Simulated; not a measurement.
Structure data:

```xyz
2
Lattice="2.9391 0.0000 0.0000 -1.4695 2.5453 0.0000 0.0000 0.0000 4.6494" Properties=species:S:1:pos:R:3 pbc="T T T"
Ti    0.0000    1.6969    1.1623
Ti    1.4695    0.8484    3.4870
```

### Describe what this structure looks like.

The element is titanium. The symmetry is that of P6_3/mmc (No. 194), on a primitive hexagonal lattice. The arrangement is known as hexagonal close-packed (Mg type). The cell holds two atoms. The Ti atoms are each bonded to twelve Ti in an anticuboctahedral arrangement at 2.88 to 2.94 Å. The bonds build a three-dimensional framework.

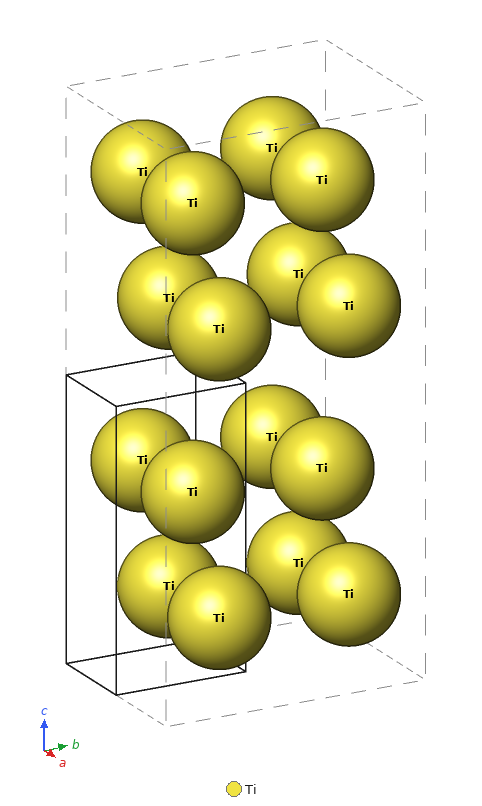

Structure drawing (spheres-only), viewed slightly off an axis. The structure is repeated 2×2×2 times; solid lines mark one conventional unit cell. Colours: titanium yellow.

Starting structure: a structure based on an entry of the Materials Project. It was relaxed with DFT PBE, scalar-relativistic, plane waves, PAW.

A run of the PBE cell relaxation behind this (2 atoms in its input) took 2.8 s (wall time) on 8 threads of Intel Xeon 6975P-C (Granite Rapids), with a peak memory of 0.5 GiB. The host was shared, and the program was a development build.
